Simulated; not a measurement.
Field-gradient calculation, with input and output: Zn24NO23 (charge −1) (part 1 of 3)

Zn24NO23 (defect cell, 48 atoms in the cell, total charge −1), computed with DFT, PBE, plane waves, PAW, no spin polarisation.

The structure derives from an entry of the Crystallography Open Database. Figures and captions count atoms from 1; the log counts them from 0 in places.

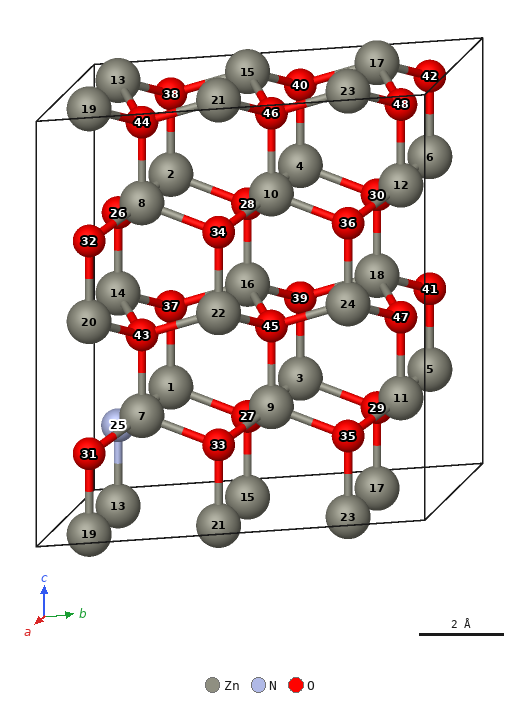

Fig. 1: The structure (ball-and-stick view of the cell of the calculation, seen slightly off an axis; atoms are numbered from 1 in the order of the input). An atom can appear more than once, as a periodic image. Near neighbours in the periodic cell (some may lie outside the picture): Zn has 1 N at 1.97 to 1.98 Å and 3 O at 1.97 to 1.98 Å; Zn has 4 O at 1.97 to 1.98 Å; N has 4 Zn at 1.97 to 1.98 Å; O has 4 Zn at 1.97 to 1.98 Å.

**Input file**
```yaml
crystal:
  lattice:
    - [6.498616, 0.0, 0.0]
    - [-4.873962, 8.4419498181, 0.0]
    - [0.0, 0.0, 10.411418]
  atoms:
    - { symbol: Zn, position: [0.1666666666, 0.2222222222, 0.25] }
    - { symbol: Zn, position: [0.1666666666, 0.2222222222, 0.75] }
    - { symbol: Zn, position: [0.1666666666, 0.5555555556, 0.25] }
    - { symbol: Zn, position: [0.1666666666, 0.5555555556, 0.75] }
    - { symbol: Zn, position: [0.1666666666, 0.8888888889, 0.25] }
    - { symbol: Zn, position: [0.1666666666, 0.8888888889, 0.75] }
    - { symbol: Zn, position: [0.6666666666, 0.2222222222, 0.25] }
    - { symbol: Zn, position: [0.6666666666, 0.2222222222, 0.75] }
    - { symbol: Zn, position: [0.6666666666, 0.5555555556, 0.25] }
    - { symbol: Zn, position: [0.6666666666, 0.5555555556, 0.75] }
    - { symbol: Zn, position: [0.6666666666, 0.8888888889, 0.25] }
    - { symbol: Zn, position: [0.6666666666, 0.8888888889, 0.75] }
    - { symbol: Zn, position: [0.3333333334, 0.1111111111, 0.0] }
    - { symbol: Zn, position: [0.3333333334, 0.1111111111, 0.5] }
    - { symbol: Zn, position: [0.3333333334, 0.4444444444, 0.0] }
    - { symbol: Zn, position: [0.3333333334, 0.4444444444, 0.5] }
    - { symbol: Zn, position: [0.3333333334, 0.7777777778, 0.0] }
    - { symbol: Zn, position: [0.3333333334, 0.7777777778, 0.5] }
    - { symbol: Zn, position: [0.8333333334, 0.1111111111, 0.0] }
    - { symbol: Zn, position: [0.8333333334, 0.1111111111, 0.5] }
    - { symbol: Zn, position: [0.8333333334, 0.4444444444, 0.0] }
    - { symbol: Zn, position: [0.8333333334, 0.4444444444, 0.5] }
    - { symbol: Zn, position: [0.8333333334, 0.7777777778, 0.0] }
    - { symbol: Zn, position: [0.8333333334, 0.7777777778, 0.5] }
    - { symbol: "N", position: [0.3333333334, 0.1111111111, 0.189505] }
    - { symbol: O, position: [0.3333333334, 0.1111111111, 0.689505] }
    - { symbol: O, position: [0.3333333334, 0.4444444444, 0.189505] }
    - { symbol: O, position: [0.3333333334, 0.4444444444, 0.689505] }
    - { symbol: O, position: [0.3333333334, 0.7777777778, 0.189505] }
    - { symbol: O, position: [0.3333333334, 0.7777777778, 0.689505] }
    - { symbol: O, position: [0.8333333334, 0.1111111111, 0.189505] }
    - { symbol: O, position: [0.8333333334, 0.1111111111, 0.689505] }
    - { symbol: O, position: [0.8333333334, 0.4444444444, 0.189505] }
    - { symbol: O, position: [0.8333333334, 0.4444444444, 0.689505] }
    - { symbol: O, position: [0.8333333334, 0.7777777778, 0.189505] }
    - { symbol: O, position: [0.8333333334, 0.7777777778, 0.689505] }
    - { symbol: O, position: [0.1666666666, 0.2222222222, 0.439505] }
    - { symbol: O, position: [0.1666666666, 0.2222222222, 0.939505] }
    - { symbol: O, position: [0.1666666666, 0.5555555556, 0.439505] }
    - { symbol: O, position: [0.1666666666, 0.5555555556, 0.939505] }
    - { symbol: O, position: [0.1666666666, 0.8888888889, 0.439505] }
    - { symbol: O, position: [0.1666666666, 0.8888888889, 0.939505] }
    - { symbol: O, position: [0.6666666666, 0.2222222222, 0.439505] }
    - { symbol: O, position: [0.6666666666, 0.2222222222, 0.939505] }
    - { symbol: O, position: [0.6666666666, 0.5555555556, 0.439505] }
    - { symbol: O, position: [0.6666666666, 0.5555555556, 0.939505] }
    - { symbol: O, position: [0.6666666666, 0.8888888889, 0.439505] }
    - { symbol: O, position: [0.6666666666, 0.8888888889, 0.939505] }
total_charge: -1
kpoints:
  mp_grid: { grid: [3, 2, 2] }
scf:
  occupations: { method: fermi_dirac, width: 0.01 }
  n_extra_bands: 8
  mixing: { preconditioner: local_kerker }
  algorithm: direct_min
hamiltonian:
  xc: pbe
  pseudopotentials: { kind: paw }
output:
  forces: true
  stress: true
  populations: true
  efg:
    quadrupole_moments_barn: { Zn: 0.122, "N": 0.02044, O: -0.02558 }
    contact_densities: true
```

Launch command:
```bash
dft run input.yaml --threads 4 --pin off --max-ram 8192MiB --backend cpu --events-out ev --progress --plain --runs-dir out
```

**The program's output**
```
scf.n_extra_bands = 8 over 216 filled bands (N_el = 432.0): the run solves 224 bands
Engine: dft, aarch64-unknown-linux-gnu
Pseudopotentials: kind: paw
Pseudopotential: Zn, paw, valence charge 12, recommended cutoff 420 eV (normal), Zn.paw
Pseudopotential: N, paw, valence charge 5, recommended cutoff 420 eV (normal), N.paw
Pseudopotential: O, paw, valence charge 6, recommended cutoff 420 eV (normal), O.paw
Functional definition: PBE
  parameter kappa = 0.804
  parameter beta = 0.06672455060314922
  exchange = pbe_x(kappa = kappa, mu = beta*pi^2/3)
  correlation = pbe_c(beta = beta)
Crystal: 48 atoms, lattice volume = 571.181 Å³
Basis set: ecut = 420 eV, 11187 PW (Γ), exchange–correlation on 90×144×144 points (8 copies of the dense FFT grid, shifted against one another)
Bands: 224, of which v1, the nominal top of the filled ones, is band 216 counted from 1 (215 counted from 0)
Symmetry: 1 space group operations
Space group: P1 (ITA 1), of the structure as read, at distance tolerance 8.3e-5 Å
k-points: 8 of 12 (time reversal used)
Non-local potential: Zn, projectors of the file, l = 0: 2, l = 1: 2, l = 2: 3, l = 3: 1
Non-local potential: N, projectors of the file, l = 0: 2, l = 1: 2, l = 2: 1
Non-local potential: O, projectors of the file, l = 0: 2, l = 1: 2, l = 2: 1
PAW form: soft (Blöchl's): semilocal exchange-correlation on the pseudo side does not see the compensation charge
PAW one-centre angular grid: Zn, 590 points (default); XC on 64 Gauss nodes
PAW one-centre angular grid: N, 110 points (default); XC on 64 Gauss nodes
PAW one-centre angular grid: O, 110 points (default); XC on 64 Gauss nodes
Initial density: superposition of atomic densities (neutral atoms scaled as one to the charged cell's electrons: chi_scale 0, normalization atom), corrected by the library's trained network
Initial wavefunctions: pseudopotential atomic-orbital guess
Functional: x = pbe(κ = 0.804, μ = 0.2195149727645171), c = pbe(β = 0.06672455060314922)
SCF iter   1: F=—  HF=-93090.765607 eV  |F-HF|=—  |Δ(HF+E_count)|=         —  Δρ=1.14e-2  dr2=4.86e-1  ethr=1.77e-3  ⟨swp⟩=12.5  Hψ=7996  notcnv=5
SCF iter   2: F=—  HF=-93091.056540 eV  |F-HF|=—  |Δ(HF+E_count)|=   2.91e-1  Δρ=1.59e-2  dr2=8.40e-1  ethr=1.13e-4  ⟨swp⟩=6.6  Hψ=6928  notcnv=0  defer=13
iter 3 solved again at ethr=7.89e-6 eV; its pass at ethr=1.13e-4 eV (dr2=3.41e-2 eV) is discarded
SCF iter   3: F=—  HF=-93090.624128 eV  |F-HF|=—  |Δ(HF+E_count)|=   4.32e-1  Δρ=2.20e-3  dr2=3.55e-2  ethr=7.89e-6  ⟨swp⟩=5.2  Hψ=7583  notcnv=0  defer=16
SCF iter   4: F=—  HF=-93090.614000 eV  |F-HF|=—  |Δ(HF+E_count)|=   1.01e-2  Δρ=2.31e-4  dr2=1.92e-4  ethr=7.89e-6  ⟨swp⟩=4.8  Hψ=3701  notcnv=0  defer=19
SCF iter   5: F=—  HF=-93090.614025 eV  |F-HF|=—  |Δ(HF+E_count)|=   2.57e-5  Δρ=6.46e-5  dr2=1.49e-5  ethr=4.43e-8  ⟨swp⟩=4.6  Hψ=6464  notcnv=0  defer=12
SCF iter   6: F=—  HF=-93090.614022 eV  |F-HF|=—  |Δ(HF+E_count)|=   3.59e-6  Δρ=4.30e-5  dr2=8.38e-6  ethr=3.44e-9  ⟨swp⟩=4.8  Hψ=6142  notcnv=0  defer=10
SCF iter   7: F=—  HF=-93090.614019 eV  |F-HF|=—  |Δ(HF+E_count)|=   3.13e-6  Δρ=9.43e-6  dr2=5.07e-7  ethr=1.94e-9  ⟨swp⟩=4.4  Hψ=3769  notcnv=0  defer=6
SCF iter   8: F=—  HF=-93090.614019 eV  |F-HF|=—  |Δ(HF+E_count)|=   1.84e-7  Δρ=2.60e-6  dr2=3.36e-8  ethr=1.17e-10  ⟨swp⟩=4.5  Hψ=4524  notcnv=0  defer=4
SCF iter   9: F=-93090.614019 eV  HF=-93090.614019 eV  |F-HF|=8.60e-9  |Δ(HF+E_count)|=   1.21e-8  Δρ=1.26e-6  dr2=5.23e-9  ethr=7.77e-12  ⟨swp⟩=4.8  Hψ=5166  notcnv=0  defer=4
SCF 1 converged in 9 iterations: F = -93090.614019 eV  dr2 = 5.23e-9
  Residual-converged pass: ⟨swp⟩=2.0  Hψ=3394  notcnv=0  max |occ|·‖R‖ = 5.6e-6 eV (tolerance 6.7e-6 eV)  dr2=5.22e-9  dr2_onsite=4.38e-9  max |Δocc| = 3.1e-11
  greatest PAW one-centre occupation: 0.987 electrons in one spin orbital (limit 2), on the Zn atom at site 20 (counted from 0), in its partial waves of l = 2
SCF converged after 9 iterations
Stability not checked: this state was not tested for a lower state beside it, because a direct minimisation reached the state, and no test of it is asked (direct_minimisation; see scf.lower_state_search)
Free energy (F): -93090.614019 eV
Harris-Foulkes:  -93090.614019 eV  (|F-HF|=8.60e-9)
Internal energy: -93090.610896 eV  (E = F + TS)
E sigma→0 (E₀):  -93090.612457 eV
Entropy (-TS):   -0.003122 eV (-0.065 meV/atom)
Fermi energy:    8.189901 eV
--- Per-component energies (eV) ---
  E_band       = 799.597442
  E_kinetic    = 7311.933712
  E_local      = -47906.318599  (includes V_loc(G=0)·N_el)
  E_nonlocal   = 16019.905025
  E_hartree    = 19688.406343
  E_xc         = -5038.041563
  E_vxc        = -3476.520719  (∫ρ·V_xc dr)
  E_paw        = -47729.855810  (= ΣΔE_a)
  E_vpaw       = -10526.245861  (= ΣTr[D̂ρ^β])
  E_aug_tail   = 0.048591  (compensation charges beyond the density's cutoff)
  E_ewald      = -35436.688595
  E_smearing   = -0.003122  (= −TS)
  E_closure    = -0.000000  (closes the sum)
  E_deformation_potential = -14.080440  (in the stress; not in F)
  Σ components = -93090.614019   (vs F -93090.614019, Δ=0.00e0)
--- Forces (eV/Å), atoms counted from 1 ---
  atom   1  Zn     0.89716728    -0.59587306    -0.50742850
  atom   2  Zn    -0.01392368    -0.02509010     0.09290648
  atom   3  Zn     0.01342046     0.02517706    -0.25001000
  atom   4  Zn    -0.00500500    -0.00709376    -0.00362199
  atom   5  Zn     0.00291140     1.17163516    -0.52866719
  atom   6  Zn    -0.00057768     0.02001045     0.08768241
  atom   7  Zn    -0.90805456    -0.60704305    -0.51069219
  atom   8  Zn     0.01399423    -0.02402812     0.09227538
  atom   9  Zn    -0.01380791    -0.07537919    -0.23989081
  atom  10  Zn     0.00498598    -0.00160207    -0.00621833
  atom  11  Zn    -0.00446650     0.15430527    -0.24863979
  atom  12  Zn     0.00058517     0.03695510     0.00150435
  atom  13  Zn    -0.00177786     0.02430933     1.21285379
  atom  14  Zn     0.00011616     0.00521121    -0.46982207
  atom  15  Zn     0.03442375    -0.18551317     0.11864741
  atom  16  Zn     0.00288818    -0.13964988    -0.18671546
  atom  17  Zn    -0.11397205     0.13307691     0.12432737
  atom  18  Zn    -0.09101327     0.08405694    -0.19192527
  atom  19  Zn    -0.00017065     0.09943800     0.17732006
  atom  20  Zn    -0.00022906     0.10281403    -0.21361300
  atom  21  Zn    -0.03494243    -0.18413373     0.11075841
  atom  22  Zn    -0.00279227    -0.13380358    -0.18385724
  atom  23  Zn     0.11400202     0.13493702     0.11752296
  atom  24  Zn     0.09100997     0.08129241    -0.19113578
  atom  25  N      0.00504283    -0.04868336     0.08232068
  atom  26  O     -0.00003625    -0.00388821     0.08219910
  atom  27  O     -0.20456531     0.39466281     0.04371855
  atom  28  O      0.00609722     0.07136736     0.07286955
  atom  29  O      0.25307321    -0.38315839     0.04392149
  atom  30  O      0.04609252    -0.03846538     0.07506398
  atom  31  O      0.00349698    -0.03465189     0.04696399
  atom  32  O      0.00018305    -0.06340138     0.07801735
  atom  33  O      0.20663862     0.43581900     0.04842108
  atom  34  O     -0.00606087     0.07014105     0.07362749
  atom  35  O     -0.25345952    -0.42260119     0.04381154
  atom  36  O     -0.04611925    -0.03666815     0.07588330
  atom  37  O     -0.21958740     0.16550716     0.57838408
  atom  38  O     -0.26026765     0.18896291    -0.44458257
  atom  39  O      0.01023829     0.01629952     0.18764654
  atom  40  O      0.00946516     0.01593279    -0.06048841
  atom  41  O      0.00043832    -0.31495832     0.60348746
  atom  42  O     -0.00038671    -0.36727937    -0.44672957
  atom  43  O      0.22120713     0.16839234     0.58034473
  atom  44  O      0.26225847     0.19243935    -0.44412397
  atom  45  O     -0.01025503     0.02185825     0.19117875
  atom  46  O     -0.00901625     0.01287096    -0.05633588
  atom  47  O      0.00002625    -0.06960686     0.20646605
  atom  48  O      0.00072610    -0.06489954    -0.06564513
  max |Σ_I F_I| component: 1.89e-5 eV/Å
--- Stress (GPa, compression-positive) ---
        4.427770       0.006038      -0.001502
        0.006038       4.580070       0.008335
       -0.001502       0.008335       6.328347
  P = ⅓ Tr σ = 5.1121 GPa (51.121 kbar)
--- PAW observables at the nuclei: V_zz in 10²¹ V/m², potentials from the cell's mean, atoms counted from 1 ---
  atom   1  Zn V_zz =    -3.001274   η = 0.1093   by run symmetry: allowed   C_q = -8.8536 MHz
            electrostatic potential = -3945.429750 V   contact ρ = 166596.901062 e/Å³
  atom   2  Zn V_zz =    -0.420847   η = 0.2609   by run symmetry: allowed   C_q = -1.2415 MHz
            electrostatic potential = -3944.816297 V   contact ρ = 166592.337247 e/Å³
  atom   3  Zn V_zz =    +0.587647   η = 0.2607   by run symmetry: allowed   C_q = +1.7335 MHz
            electrostatic potential = -3944.997667 V   contact ρ = 166592.637393 e/Å³
  atom   4  Zn V_zz =    -0.037535   η = 0.0988   by run symmetry: allowed   C_q = -0.1107 MHz
            electrostatic potential = -3944.732472 V   contact ρ = 166592.189875 e/Å³
  atom   5  Zn V_zz =    -3.976683   η = 0.0218   by run symmetry: allowed   C_q = -11.7310 MHz
            electrostatic potential = -3945.486339 V   contact ρ = 166596.752577 e/Å³
  atom   6  Zn V_zz =    -0.428646   η = 0.2401   by run symmetry: allowed   C_q = -1.2645 MHz
            electrostatic potential = -3944.802199 V   contact ρ = 166592.339502 e/Å³
  atom   7  Zn V_zz =    -3.122470   η = 0.0985   by run symmetry: allowed   C_q = -9.2111 MHz
            electrostatic potential = -3945.436694 V   contact ρ = 166596.901248 e/Å³
  atom   8  Zn V_zz =    -0.420100   η = 0.2500   by run symmetry: allowed   C_q = -1.2393 MHz
            electrostatic potential = -3944.816816 V   contact ρ = 166592.337951 e/Å³
  atom   9  Zn V_zz =    +0.546865   η = 0.3627   by run symmetry: allowed   C_q = +1.6132 MHz
            electrostatic potential = -3944.988291 V   contact ρ = 166592.215762 e/Å³
  atom  10  Zn V_zz =    -0.037013   η = 0.1329   by run symmetry: allowed   C_q = -0.1092 MHz
            electrostatic potential = -3944.732790 V   contact ρ = 166592.205310 e/Å³
  atom  11  Zn V_zz =    +0.503827   η = 0.3796   by run symmetry: allowed   C_q = +1.4863 MHz
            electrostatic potential = -3945.025355 V   contact ρ = 166591.917894 e/Å³
  atom  12  Zn V_zz =    +0.078695   η = 0.9500   by run symmetry: allowed   C_q = +0.2321 MHz
            electrostatic potential = -3944.752709 V   contact ρ = 166592.208729 e/Å³
  atom  13  Zn V_zz =    -3.777214   η = 0.0745   by run symmetry: allowed   C_q = -11.1426 MHz
            electrostatic potential = -3945.438474 V   contact ρ = 166596.701673 e/Å³
  atom  14  Zn V_zz =    +0.130381   η = 0.0938   by run symmetry: allowed   C_q = +0.3846 MHz
            electrostatic potential = -3944.960829 V   contact ρ = 166591.845106 e/Å³
  atom  15  Zn V_zz =    -0.263192   η = 0.6193   by run symmetry: allowed   C_q = -0.7764 MHz
            electrostatic potential = -3944.903832 V   contact ρ = 166592.020433 e/Å³
  atom  16  Zn V_zz =    -0.397512   η = 0.6594   by run symmetry: allowed   C_q = -1.1726 MHz
            electrostatic potential = -3944.822146 V   contact ρ = 166592.271599 e/Å³
  atom  17  Zn V_zz =    -0.213419   η = 0.7208   by run symmetry: allowed   C_q = -0.6296 MHz
            electrostatic potential = -3944.911810 V   contact ρ = 166592.036412 e/Å³
  atom  18  Zn V_zz =    -0.392560   η = 0.7513   by run symmetry: allowed   C_q = -1.1580 MHz
            electrostatic potential = -3944.831488 V   contact ρ = 166592.290413 e/Å³
  atom  19  Zn V_zz =    +0.284016   η = 0.6355   by run symmetry: allowed   C_q = +0.8378 MHz
            electrostatic potential = -3944.991817 V   contact ρ = 166591.912856 e/Å³
  atom  20  Zn V_zz =    +0.376826   η = 0.6706   by run symmetry: allowed   C_q = +1.1116 MHz
            electrostatic potential = -3944.893699 V   contact ρ = 166592.333661 e/Å³
  atom  21  Zn V_zz =    -0.266989   η = 0.6550   by run symmetry: allowed   C_q = -0.7876 MHz
            electrostatic potential = -3944.900570 V   contact ρ = 166592.000072 e/Å³
  atom  22  Zn V_zz =    -0.407474   η = 0.6063   by run symmetry: allowed   C_q = -1.2020 MHz
            electrostatic potential = -3944.822457 V   contact ρ = 166592.257272 e/Å³
  atom  23  Zn V_zz =    -0.209936   η = 0.7190   by run symmetry: allowed   C_q = -0.6193 MHz
            electrostatic potential = -3944.910019 V   contact ρ = 166592.030348 e/Å³
  atom  24  Zn V_zz =    -0.386755   η = 0.7986   by run symmetry: allowed   C_q = -1.1409 MHz
            electrostatic potential = -3944.833079 V   contact ρ = 166592.291813 e/Å³
  atom  25  N  V_zz =    +1.310673   η = 0.1631   by run symmetry: allowed   C_q = +0.6478 MHz
            electrostatic potential = -517.148723 V   contact ρ = 1414.807998 e/Å³
  atom  26  O  V_zz =    -0.399504   η = 0.1220   by run symmetry: allowed   C_q = +0.2471 MHz
            electrostatic potential = -623.719006 V   contact ρ = 2157.033014 e/Å³
  atom  27  O  V_zz =    -0.866384   η = 0.1642   by run symmetry: allowed   C_q = +0.5359 MHz
            electrostatic potential = -624.026115 V   contact ρ = 2157.101619 e/Å³
  atom  28  O  V_zz =    -0.337084   η = 0.4191   by run symmetry: allowed   C_q = +0.2085 MHz
            electrostatic potential = -623.671654 V   contact ρ = 2157.040705 e/Å³
  atom  29  O  V_zz =    -0.852468   η = 0.1013   by run symmetry: allowed   C_q = +0.5273 MHz
            electrostatic potential = -624.037011 V   contact ρ = 2157.110010 e/Å³
  atom  30  O  V_zz =    -0.339478   η = 0.2939   by run symmetry: allowed   C_q = +0.2100 MHz
            electrostatic potential = -623.675302 V   contact ρ = 2157.043175 e/Å³
  atom  31  O  V_zz =    -0.751651   η = 0.3548   by run symmetry: allowed   C_q = +0.4649 MHz
            electrostatic potential = -624.137799 V   contact ρ = 2157.239964 e/Å³
  atom  32  O  V_zz =    -0.433351   η = 0.2936   by run symmetry: allowed   C_q = +0.2680 MHz
            electrostatic potential = -623.724104 V   contact ρ = 2157.051045 e/Å³
  atom  33  O  V_zz =    -0.849477   η = 0.1494   by run symmetry: allowed   C_q = +0.5254 MHz
            electrostatic potential = -624.013236 V   contact ρ = 2157.090307 e/Å³
  atom  34  O  V_zz =    -0.342517   η = 0.4542   by run symmetry: allowed   C_q = +0.2119 MHz
            electrostatic potential = -623.673258 V   contact ρ = 2157.038975 e/Å³
  atom  35  O  V_zz =    -0.830882   η = 0.1369   by run symmetry: allowed   C_q = +0.5139 MHz
            electrostatic potential = -624.025192 V   contact ρ = 2157.109061 e/Å³
  atom  36  O  V_zz =    -0.340381   η = 0.2817   by run symmetry: allowed   C_q = +0.2105 MHz
            electrostatic potential = -623.676499 V   contact ρ = 2157.042735 e/Å³
  atom  37  O  V_zz =    -0.926500   η = 0.2336   by run symmetry: allowed   C_q = +0.5731 MHz
            electrostatic potential = -623.966148 V   contact ρ = 2157.154897 e/Å³
  atom  38  O  V_zz =    -0.855782   η = 0.1471   by run symmetry: allowed   C_q = +0.5293 MHz
            electrostatic potential = -623.976446 V   contact ρ = 2157.145600 e/Å³
  atom  39  O  V_zz =    -0.231815   η = 0.7583   by run symmetry: allowed   C_q = +0.1434 MHz
            electrostatic potential = -623.744461 V   contact ρ = 2157.010791 e/Å³
  atom  40  O  V_zz =    +0.135913   η = 0.6110   by run symmetry: allowed   C_q = -0.0841 MHz
            electrostatic potential = -623.752163 V   contact ρ = 2157.039938 e/Å³
  atom  41  O  V_zz =    -0.975800   η = 0.1983   by run symmetry: allowed   C_q = +0.6036 MHz
            electrostatic potential = -623.958510 V   contact ρ = 2157.152715 e/Å³
  atom  42  O  V_zz =    -0.903860   η = 0.0569   by run symmetry: allowed   C_q = +0.5591 MHz
            electrostatic potential = -623.961020 V   contact ρ = 2157.138869 e/Å³
```

Time and hardware: the run behind this (48 atoms in its input) took 5.6 min on 4 threads of Arm Neoverse V1, with a peak memory of 4.3 GiB. The host was shared with other jobs. The program was a development build.
